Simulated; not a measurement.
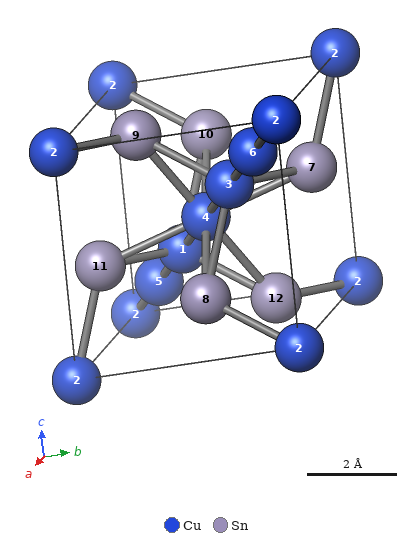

Fig. 1: The structure as given in the input (ball-and-stick view of the cell of the calculation, seen slightly off an axis; atoms are numbered from 1 in the order of the input). An atom can appear more than once, as a periodic image. Near neighbours in the periodic cell (some may lie outside the picture): Cu has 2 Cu at 2.49 Å and 6 Sn at 2.68 Å; Sn has 6 Cu at 2.68 Å.

# Geometry relaxation, with input and output: CuSn (part 1 of 2)

The run: geometry relaxation of CuSn (12 atoms in the cell). Method and program: DFT PBEsol, scalar-relativistic, plane waves, PAW, no spin polarisation.

The structure derives from an entry of the Crystallography Open Database. It belongs to a series of runs on one base structure; here: 0 of 6 Sn sites taken by Pb, cell and atoms relaxed. Figures and captions count atoms from 1; the log counts them from 0 in places.

### Input file
```yaml
crystal:
  lattice:
    - [-2.0599911306, -3.5680093015, -4.9745040803]
    - [-2.0599911307, 3.5680093014, -4.9745040803]
    - [4.1199822613, 0.0, -4.9745040803]
  atoms:
    - { symbol: Cu, position: [0.3333333333, 0.3333333333, 0.3333333333] }
    - { symbol: Cu, position: [1.0, 0.0, 0.0] }
    - { symbol: Cu, position: [0.6666666667, 0.6666666667, 0.6666666667] }
    - { symbol: Cu, position: [0.5, 0.5, 0.5] }
    - { symbol: Cu, position: [0.1666666667, 0.1666666667, 0.1666666667] }
    - { symbol: Cu, position: [0.8333333333, 0.8333333333, 0.8333333333] }
    - { symbol: Sn, position: [0.25, 0.9166666667, 0.5833333333] }
    - { symbol: Sn, position: [0.9166666667, 0.5833333333, 0.25] }
    - { symbol: Sn, position: [0.5833333333, 0.25, 0.9166666667] }
    - { symbol: Sn, position: [0.0833333333, 0.4166666667, 0.75] }
    - { symbol: Sn, position: [0.75, 0.0833333333, 0.4166666667] }
    - { symbol: Sn, position: [0.4166666667, 0.75, 0.0833333333] }
basis:
  ecutwfc: 420
kpoints:
  mp_grid: { grid: [6, 6, 6] }
hamiltonian:
  xc: pbesol
scf:
  occupations: { method: gaussian, width: 0.1 }
output:
  forces: true
  stress: true
  eigenvalues: true
relax:
  adjacent_minimum: "off"
  f_tol: 0.015
  max_steps: 60
  cell: { stress_tol: 0.15 }
```

Machine: 2 threads of Intel Xeon @ 2.50GHz (Skylake/Cascade Lake), 189 GiB of memory available, shared host.

Launched with:
```bash
dft run input.yaml --threads 2 --pin off --max-ram 5120MiB --backend cpu --events-out ev --progress --plain --runs-dir out
```

### Log
```
Engine: dft, x86_64-unknown-linux-gnu
Pseudopotentials: kind: paw
Pseudopotential: Cu, paw, valence charge 19, recommended cutoff 420 eV (normal), Cu.paw
Pseudopotential: Sn, paw, valence charge 14, recommended cutoff 420 eV (normal), Sn.paw
Functional definition: PBEsol
  exchange = pbesol_x
  correlation = pbesol_c
Crystal: 12 atoms, lattice volume = 219.378 Å³
Basis set: ecut = 420 eV, 4247 PW (Γ), exchange–correlation on 90×90×90 points (8 copies of the dense FFT grid, shifted against one another)
Bands: 119, of which v1, the nominal top of the filled ones, is band 99 counted from 1 (98 counted from 0)
Symmetry: 36 space group operations
Space group: P63/mmc (ITA 194), of the structure as read, at distance tolerance 6.0e-5 Å
k-points: 32 of 216
Non-local potential: Cu, projectors of the file, l = 0: 3, l = 1: 2, l = 2: 3, l = 3: 1
Non-local potential: Sn, projectors of the file, l = 0: 2, l = 1: 2, l = 2: 2, l = 3: 2
PAW form: soft (Blöchl's): semilocal exchange-correlation on the pseudo side does not see the compensation charge
PAW frozen core: Cu, regenerated for the run's functional, and the local potential with it (the file was generated under x = pbe(κ = 0.804, μ = 0.2195149727645171), c = pbe(β = 0.06672455060314922))
PAW frozen core: Sn, regenerated for the run's functional, and the local potential with it (the file was generated under x = pbe(κ = 0.804, μ = 0.2195149727645171), c = pbe(β = 0.06672455060314922))
PAW one-centre angular grid: Cu, 590 points (default); XC on 64 Gauss nodes
PAW one-centre angular grid: Sn, 590 points (default); XC on 64 Gauss nodes
Initial density: superposition of atomic densities (neutral atoms: chi_scale 0, normalization atom), corrected by the library's trained network
Initial wavefunctions: pseudopotential atomic-orbital guess
Functional: x = pbesol(κ = 0.804, μ = 0.12345679012345678), c = pbesol(β = 0.046)
SCF iter   1: F=—  HF=-75232.003065 eV  |F-HF|=—  |Δ(HF+E_count)|=         —  Δρ=1.06e-2  dr2=1.42e-1  ethr=1.77e-3  ⟨swp⟩=5.2  Hψ=13946  notcnv=0  defer=130
preconditioner: auto → LDOS  [metal: Δε(μ)=0.021 eV  Ē_g=15.187 eV  σ=0.100 eV  W_gap=0.12  n_scr=64 (ndim 8)  ℏωp=30.7 eV  f_vac=0.011  D(μ)=4.79/eV (n_scr^D=26)  β→1.0]
SCF iter   2: F=—  HF=-75232.140823 eV  |F-HF|=—  |Δ(HF+E_count)|=   1.38e-1  Δρ=2.38e-2  dr2=6.99e-1  ethr=7.15e-5  ⟨swp⟩=2.0  Hψ=7776  notcnv=0  defer=416
preconditioner: auto → Kerker (q_TF=auto, 2.682 Å⁻¹)  [metal: Δε(μ)=0.068 eV  Ē_g=15.353 eV  σ=0.100 eV  W_gap=0.34  n_scr=64 (ndim 8)  ℏωp=30.7 eV  f_vac=0.008  D(μ)=4.31/eV (n_scr^D=20)  β→0.5]
SCF iter   3: F=—  HF=-75231.973393 eV  |F-HF|=—  |Δ(HF+E_count)|=   1.67e-1  Δρ=1.29e-3  dr2=2.69e-3  ethr=7.15e-5  ⟨swp⟩=2.1  Hψ=6793  notcnv=0  defer=416
SCF iter   4: F=—  HF=-75231.973199 eV  |F-HF|=—  |Δ(HF+E_count)|=   1.94e-4  Δρ=2.93e-4  dr2=3.69e-4  ethr=1.36e-6  ⟨swp⟩=2.7  Hψ=6997  notcnv=0  defer=300
SCF iter   5: F=—  HF=-75231.973161 eV  |F-HF|=—  |Δ(HF+E_count)|=   3.82e-5  Δρ=7.12e-5  dr2=1.69e-5  ethr=1.86e-7  ⟨swp⟩=2.0  Hψ=4832  notcnv=0  defer=300
SCF iter   6: F=—  HF=-75231.972957 eV  |F-HF|=—  |Δ(HF+E_count)|=   2.04e-4  Δρ=6.61e-5  dr2=7.02e-6  ethr=8.52e-9  ⟨swp⟩=2.5  Hψ=6509  notcnv=0  defer=300
SCF iter   7: F=—  HF=-75231.972956 eV  |F-HF|=—  |Δ(HF+E_count)|=   1.06e-6  Δρ=9.86e-6  dr2=2.86e-7  ethr=3.55e-9  ⟨swp⟩=2.0  Hψ=4825  notcnv=0  defer=300
SCF iter   8: F=-75231.972956 eV  HF=-75231.972956 eV  |F-HF|=1.91e-8  |Δ(HF+E_count)|=   2.47e-8  Δρ=3.35e-6  dr2=3.41e-8  ethr=5.05e-11  ⟨swp⟩=10.7  Hψ=18295  notcnv=0
SCF 1 converged in 8 iterations: F = -75231.972956 eV  dr2 = 3.41e-8
  greatest PAW one-centre occupation: 1.000 electrons in one spin orbital (limit 2), on the Cu atom at site 5 (counted from 0), in its partial waves of l = 0
relax step   1: F+E_penalty+E_count = -75231.97295550 eV  Δ(F+E_penalty+E_count) = +0.000e0 eV  max|allowed force component| = 2.634e-17 eV/Å  Δτ_max = 0.0000 Å  P = +0.165 GPa  Ω = 219.378 Å³  (8 SCF iters, dr2 threshold 1.00e-7 eV, accepted)
Crystal: 12 atoms, lattice volume = 219.568 Å³
Basis set: ecut = 420 eV, 4253 PW (Γ), exchange–correlation on 90×90×90 points (8 copies of the dense FFT grid, shifted against one another)
Initial density: handed on by an earlier stage of this run
Initial wavefunctions: those handed on with the density
iter 1 solved again at ethr=1.04e-7 eV; its pass at ethr=3.10e-3 eV (dr2=2.06e-4 eV) is discarded
SCF iter   1: F=—  HF=-75231.975556 eV  |F-HF|=—  |Δ(HF+E_count)|=         —  Δρ=3.05e-4  dr2=1.52e-4  ethr=1.04e-7  ⟨swp⟩=3.0  Hψ=16164  notcnv=0
preconditioner: auto → Kerker (q_TF=auto, 2.682 Å⁻¹)  [metal: Δε(μ)=0.045 eV  Ē_g=15.241 eV  σ=0.100 eV  W_gap=0.24  n_scr=64 (ndim 8)  ℏωp=30.7 eV  f_vac=0.007  D(μ)=4.44/eV (n_scr^D=20)]
SCF iter   2: F=—  HF=-75231.975529 eV  |F-HF|=—  |Δ(HF+E_count)|=   2.73e-5  Δρ=1.30e-4  dr2=5.16e-5  ethr=7.67e-8  ⟨swp⟩=2.0  Hψ=4466  notcnv=0
SCF iter   3: F=—  HF=-75231.975515 eV  |F-HF|=—  |Δ(HF+E_count)|=   1.36e-5  Δρ=7.94e-5  dr2=1.55e-5  ethr=2.61e-8  ⟨swp⟩=2.3  Hψ=4902  notcnv=0
SCF iter   4: F=—  HF=-75231.975510 eV  |F-HF|=—  |Δ(HF+E_count)|=   5.34e-6  Δρ=3.39e-5  dr2=2.87e-6  ethr=7.83e-9  ⟨swp⟩=2.0  Hψ=5227  notcnv=0
iter 5 did not close the SCF: its close was put off for the readings that it lacked (scf_convergence_deferred on its scf_iter line)
SCF iter   5: F=-75231.975509 eV  HF=-75231.975509 eV  |F-HF|=9.34e-8  |Δ(HF+E_count)|=   5.50e-7  Δρ=4.16e-6  dr2=6.63e-8  ethr=1.45e-9  ⟨swp⟩=2.0  Hψ=4462  notcnv=0
SCF iter   6: F=-75231.975509 eV  HF=-75231.975509 eV  |F-HF|=8.73e-10  |Δ(HF+E_count)|=   8.45e-9  Δρ=1.72e-6  dr2=6.83e-9  ethr=3.35e-11  ⟨swp⟩=2.9  Hψ=11380  notcnv=0
SCF 2 converged in 6 iterations: F = -75231.975509 eV  dr2 = 6.83e-9
relax step   2: F+E_penalty+E_count = -75231.97550921 eV  Δ(F+E_penalty+E_count) = -2.554e-3 eV  max|allowed force component| = 1.500e-17 eV/Å  Δτ_max = 0.0000 Å  P = +0.072 GPa  Ω = 219.568 Å³  energy of the carried Pulay correction = -1.059e-4 eV  (6 SCF iters, dr2 threshold 1.20e-6 eV, accepted)
Crystal: 12 atoms, lattice volume = 219.730 Å³
iter 1 solved again at ethr=5.54e-8 eV; its pass at ethr=3.10e-3 eV (dr2=1.10e-4 eV) is discarded
SCF iter   1: F=—  HF=-75231.975948 eV  |F-HF|=—  |Δ(HF+E_count)|=         —  Δρ=2.38e-4  dr2=8.49e-5  ethr=5.54e-8  ⟨swp⟩=3.0  Hψ=15879  notcnv=0
preconditioner: auto → Kerker (q_TF=auto, 2.681 Å⁻¹)  [metal: Δε(μ)=0.014 eV  Ē_g=15.242 eV  σ=0.100 eV  W_gap=0.08  n_scr=64 (ndim 8)  ℏωp=30.7 eV  f_vac=0.007  D(μ)=4.30/eV (n_scr^D=20)]
SCF iter   2: F=—  HF=-75231.975933 eV  |F-HF|=—  |Δ(HF+E_count)|=   1.46e-5  Δρ=8.62e-5  dr2=2.16e-5  ethr=4.29e-8  ⟨swp⟩=2.0  Hψ=4709  notcnv=0
SCF iter   3: F=—  HF=-75231.975927 eV  |F-HF|=—  |Δ(HF+E_count)|=   5.79e-6  Δρ=5.41e-5  dr2=8.00e-6  ethr=1.09e-8  ⟨swp⟩=1.5  Hψ=4433  notcnv=0
SCF iter   4: F=—  HF=-75231.975925 eV  |F-HF|=—  |Δ(HF+E_count)|=   2.50e-6  Δρ=2.31e-5  dr2=1.37e-6  ethr=4.04e-9  ⟨swp⟩=2.0  Hψ=5228  notcnv=0
iter 5 did not close the SCF: its close was put off for the readings that it lacked (scf_convergence_deferred on its scf_iter line)
SCF iter   5: F=-75231.975925 eV  HF=-75231.975925 eV  |F-HF|=5.98e-8  |Δ(HF+E_count)|=   2.81e-7  Δρ=2.88e-6  dr2=3.50e-8  ethr=6.93e-10  ⟨swp⟩=2.0  Hψ=4692  notcnv=0
SCF iter   6: F=-75231.975925 eV  HF=-75231.975925 eV  |F-HF|=2.47e-10  |Δ(HF+E_count)|=   3.59e-9  Δρ=1.16e-6  dr2=2.92e-9  ethr=1.77e-11  ⟨swp⟩=3.1  Hψ=13365  notcnv=0
SCF 3 converged in 6 iterations: F = -75231.975925 eV  dr2 = 2.92e-9
relax step   3: F+E_penalty+E_count = -75231.97592463 eV  Δ(F+E_penalty+E_count) = -4.154e-4 eV  max|allowed force component| = 2.371e-17 eV/Å  Δτ_max = 0.0000 Å  P = -0.003 GPa  Ω = 219.730 Å³  energy of the carried Pulay correction = -1.932e-4 eV  (6 SCF iters, dr2 threshold 2.06e-7 eV, accepted)
Initial wavefunctions: pseudopotential atomic-orbital guess (no wavefunctions were taken with the density)
iter 1 solved again at ethr=6.70e-8 eV; its pass at ethr=3.10e-3 eV (dr2=1.33e-4 eV) is discarded
SCF iter   1: F=—  HF=-75231.976303 eV  |F-HF|=—  |Δ(HF+E_count)|=         —  Δρ=9.51e-6  dr2=3.04e-8  ethr=6.70e-8  ⟨swp⟩=3.8  Hψ=25059  notcnv=0
eigensolver tolerance schedule: the retry pair's looser diagonalisation over-reported the residual by 4360.37 of it (diagonalisation noise at 0.10 of the residual, at the tolerance the schedule requests for it); recorded, not acted on — ethr = c·dr2/N_el stays at c = 1.0e-1
preconditioner: auto → Kerker (q_TF=auto, 2.681 Å⁻¹)  [metal: Δε(μ)=0.014 eV  Ē_g=15.241 eV  σ=0.100 eV  W_gap=0.08  n_scr=64 (ndim 8)  ℏωp=30.7 eV  f_vac=0.007  D(μ)=4.30/eV (n_scr^D=20)]
SCF iter   2: F=—  HF=-75231.976119 eV  |F-HF|=—  |Δ(HF+E_count)|=   1.84e-4  Δρ=5.36e-6  dr2=1.27e-8  ethr=1.54e-11  ⟨swp⟩=3.0  Hψ=8335  notcnv=0
SCF iter   3: F=—  HF=-75231.976119 eV  |F-HF|=—  |Δ(HF+E_count)|=   1.43e-8  Δρ=1.44e-6  dr2=1.94e-9  ethr=6.42e-12  ⟨swp⟩=2.0  Hψ=5128  notcnv=0
iter 4 did not close the SCF: its close was put off for the readings that it lacked (scf_convergence_deferred on its scf_iter line)
SCF iter   4: F=-75231.976119 eV  HF=-75231.976119 eV  |F-HF|=1.46e-11  |Δ(HF+E_count)|=  3.35e-10  Δρ=2.96e-7  dr2=1.91e-10  ethr=1.00e-12  ⟨swp⟩=2.0  Hψ=6786  notcnv=0
iter 5 did not close the SCF: its close was put off for the readings that it lacked (scf_convergence_deferred on its scf_iter line)
SCF iter   5: F=-75231.976119 eV  HF=-75231.976119 eV  |F-HF|=2.91e-11  |Δ(HF+E_count)|=  4.37e-11  Δρ=1.82e-7  dr2=7.91e-11  ethr=1.00e-12  ⟨swp⟩=1.0  Hψ=3808  notcnv=0
iter 6 did not close the SCF: its close was put off for the readings that it lacked (scf_convergence_deferred on its scf_iter line)
SCF iter   6: F=-75231.976119 eV  HF=-75231.976119 eV  |F-HF|=0.00e0  |Δ(HF+E_count)|=    0.00e0  Δρ=5.43e-8  dr2=1.07e-11  ethr=1.00e-12  ⟨swp⟩=1.0  Hψ=3808  notcnv=0
iter 7 did not close the SCF: its close was put off for the readings that it lacked (scf_convergence_deferred on its scf_iter line)
SCF iter   7: F=-75231.976119 eV  HF=-75231.976119 eV  |F-HF|=1.46e-11  |Δ(HF+E_count)|=    0.00e0  Δρ=2.44e-8  dr2=1.52e-12  ethr=1.00e-12  ⟨swp⟩=1.0  Hψ=3808  notcnv=0
SCF iter   8: F=-75231.976119 eV  HF=-75231.976119 eV  |F-HF|=0.00e0  |Δ(HF+E_count)|=    0.00e0  Δρ=5.78e-9  dr2=4.79e-14  ethr=1.00e-12  ⟨swp⟩=1.4  Hψ=8049  notcnv=0
SCF 4 converged in 8 iterations: F = -75231.976119 eV  dr2 = 4.79e-14
relax step   4: F+E_penalty+E_count = -75231.97611891 eV  Δ(F+E_penalty+E_count) = -1.943e-4 eV  max|allowed force component| = 1.960e-17 eV/Å  Δτ_max = 0.0000 Å  P = -0.003 GPa  Ω = 219.730 Å³  stress off target by 6.17e-3 GPa  SCF on the basis re-selected at this cell (its energy is not comparable with the rows above)  (8 SCF iters)
```

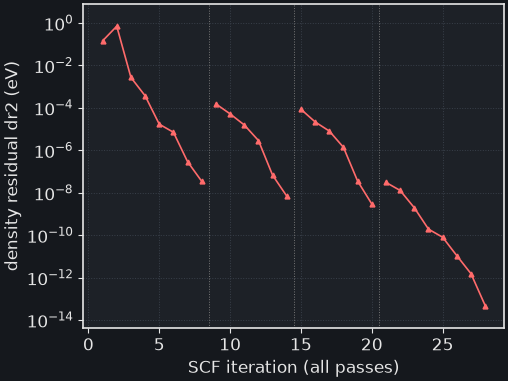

Fig. 2: Convergence of the self-consistent field: density residual dr2 against the SCF iteration. The dotted lines part the SCF passes of the relaxation: geometry steps, rejected trials and re-solves on a re-selected basis. The passes take 8, 6, 6 and 8 iterations.

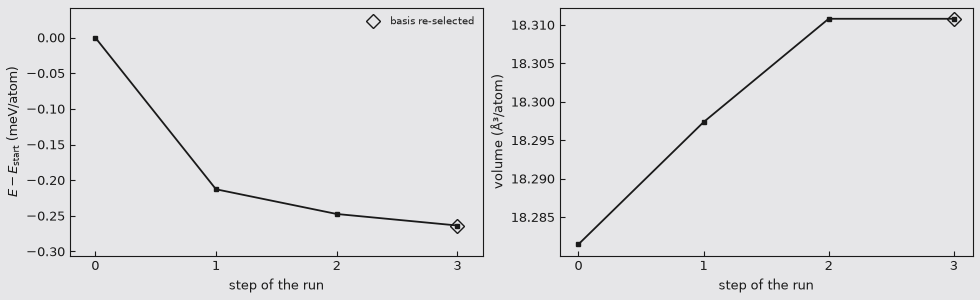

Fig. 3: Progress of the relaxation, step by step (the first geometry is step 0 here and step 1 in the log).

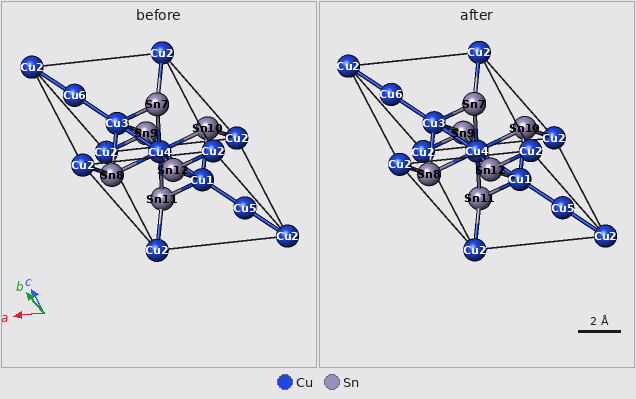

Fig. 4: Before (left) and after (right) the relaxation, at one scale (ball-and-stick view of the cell of the calculation, seen at an oblique angle). The atoms keep their places relative to the cell (all moves are under 0.005 Å). The drawn cell changes as follows: a = b = c 6.459 → 6.476 Å (+0.3 %), α 67.1° → 66.7°, β 67.1° → 66.7°, γ 67.1° → 66.7°; the volume changes by +0.2 %. Distances before and after: Cu1–Cu4 2.487 → 2.502 Å. The space group stays P6_3/mmc (No. 194). After 2 geometry steps the energy has fallen by 0.2 meV per atom. All forces vanish by symmetry, so only the cell relaxes. Pressure: 0.16 GPa at the start and 0.00 GPa at the end. A last SCF at the same geometry on a re-selected plane-wave basis shifts the energy by next to nothing (0.0 meV per atom). (Atoms are counted from 1 in the order of the input.)

```
basis re-selected at this cell: Δ(F+E_penalty+E_count) = -1.943e-4 eV, ΔP = -0.001 GPa vs the last step (what re-selecting the basis moved, of the pressure what is left beyond the Pulay correction that the steps carried, after the strain that the cell walked since its last selection, with what the two solves' SCF thresholds leave and, on support functions, any second-order correction that the steps lacked; it is no measure of the basis error at this ecutwfc). This SCF's stress stands 6.17e-3 GPa from its target on what of the cell is left free (relax.cell.stress_tol is 1.50e-1 GPa) and its largest allowed force component is 1.96e-17 eV/Å (relax.f_tol is 1.50e-2 eV/Å): within both
SCF converged after 8 iterations
Free energy (F): -75231.976119 eV
Harris-Foulkes:  -75231.976119 eV  (|F-HF|=0.00e0)
Internal energy: -75231.954601 eV  (E = F + TS)
E sigma→0 (E₀):  -75231.965360 eV
Entropy (-TS):   -0.021518 eV (-1.793 meV/atom)
Fermi energy:    13.499159 eV
--- Per-component energies (eV) ---
  E_band       = -2855.871936
  E_kinetic    = 2932.068087
  E_local      = -34674.093353  (includes V_loc(G=0)·N_el)
  E_nonlocal   = 2167.319233
  E_hartree    = 16417.601633
  E_xc         = -2812.218397
  E_vxc        = -1278.203397  (∫ρ·V_xc dr)
  E_paw        = -34156.745714  (= ΣΔE_a)
  E_vpaw       = -4838.167382  (= ΣTr[D̂ρ^β])
  E_aug_tail   = 0.001564  (compensation charges beyond the density's cutoff)
  E_ewald      = -25108.833906
  E_core_change = 2.946252  (= ΣΔE_core)
  E_smearing   = -0.021518  (= −TS)
  E_closure    = 0.000000  (closes the sum)
  Σ components = -75231.976119   (vs F -75231.976119, Δ=0.00e0)
```

The PBEsol cell relaxation behind this (12 atoms in its input) took 3.9 min of wall time on 2 threads of Intel Xeon at 2.5 GHz (Skylake/Cascade Lake). The machine was shared, and the program was a development build.
